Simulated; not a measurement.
**Single-point calculation, with input and output: AlNH4**

AlNH4, computed with RKS wB97M-V/def2-TZVPP.

The geometry comes from this level: PBE0-D4/def2-TZVP.

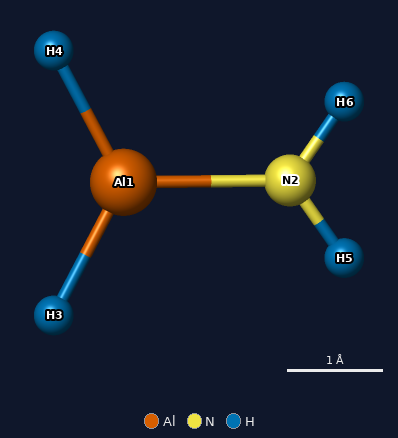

Fig. 1: The structure as given in the input (ball-and-stick view, seen on its broad side; atoms are numbered from 1 in the order of the input). Sticks mark near contacts. Bond lengths as drawn: Al–H 1.58 Å, Al–N 1.77 Å and H–N 1.01 Å.

## Input
```yaml
crystal:
  periodic: [false, false, false]
  atoms:
    - {symbol: Al, position_ang: [0.104891, 0.680877, 1.438645]}
    - {symbol: N, position_ang: [-1.632447, 0.616699, 1.126945]}
    - {symbol: H, position_ang: [0.838424, 2.072711, 1.260121]}
    - {symbol: H, position_ang: [0.827891, -0.657372, 1.878525]}
    - {symbol: H, position_ang: [-2.196124, 1.402085, 0.844199]}
    - {symbol: H, position_ang: [-2.201908, -0.210291, 1.206378]}
basis:
  gaussian: {orbitals: def2-TZVPP}
hamiltonian: {xc: {name: wB97M-V}}
```

Machine: 4 threads of Intel Xeon @ 2.50GHz, 180 GiB of memory available, shared host.

Launch command:
```bash
dft run in.yaml --threads 4 --pin off --events-out ev --progress --plain --max-ram 9574MiB
```

## Log
```
Functional definition: wB97M-V
  name "wB97M-V"
  cite "Mardirossian & Head-Gordon, J. Chem. Phys. 144, 214110 (2016) doi:10.1063/1.4952647"
  cite "Becke, J. Chem. Phys. 107, 8554 (1997) doi:10.1063/1.475007"
  cite "Vydrov & Van Voorhis, J. Chem. Phys. 133, 244103 (2010) doi:10.1063/1.3521275"
  # Of w^i u^j: cxij and so on, Table III.
  parameter omega = 0.3/bohr
  parameter cx = 0.15
  parameter cx01 = 1.007
  parameter cx10 = 0.259
  parameter css00 = 0.443
  parameter css04 = -1.437
  parameter css10 = -4.535
  parameter css20 = -3.390
  parameter css43 = 4.278
  parameter cos00 = 1.000
  parameter cos10 = 1.358
  parameter cos20 = 2.924
  parameter cos21 = -8.812
  parameter cos60 = -1.390
  parameter cos61 = 9.142
  parameter b = 6.0
  parameter c = 0.01
  gx(w, u) = 1 - cx + cx01*u + cx10*w
  gss(w, u) = css00 + css04*u^4 + css10*w + css20*w^2 + css43*w^4*u^3
  gos(w, u) = cos00 + cos10*w + (cos20 + cos21*u)*w^2 + (cos60 + cos61*u)*w^6
  exchange = spin_sum(e_x_unif_sr(omega)*gx(b97_w, b97_u_x)) + cx*exact_x_sr(omega) + exact_x_lr(omega)
  correlation = spin_sum(e_c_pw_mod_same_spin*gss(b97_w, b97_u_same))
      + integral(e_c_pw_mod_opposite_spin*gos(b97_w_opposite, b97_u_opposite)) + vv10(b, c)
663 factors; their error is unknown
177 factors; integrals over basis functions are off by at most 1.3e-5 eV
mean field evaluation 1: about -8147.1291 eV, gradient 5.2e1 eV
mean field evaluation 2: about -8145.9768 eV, gradient 5.6e1 eV
mean field evaluation 4: about -8152.3041 eV, gradient 4.5e-1 eV
mean field evaluation 8: about -8152.3126 eV, gradient 1.9e-1 eV
mean field -8152.31265084 eV, -299.5919640825 hartree, gradient 1.6e-5 eV, S^2 0.000000; 0 other end points of the search recorded, 0 dependent functions left out
reference -8152.31269843 eV, -299.5919658312 hartree; 12, 12 occupied and 117, 117 virtual orbitals, 663 factors
Total energy: -8152.31269843 eV, -299.5919658312 hartree
```

## Summary

```json
{"quantity": "outcome", "value": "converged"}
{"quantity": "total energy", "value": "−8152.3127 eV"}
{"quantity": "SCF solution under orbital rotations", "value": "stable"}
{"quantity": "wall time", "value": "3.9 s (CPU time 12 s)"}
{"quantity": "peak memory", "value": "0.51 GiB"}
```
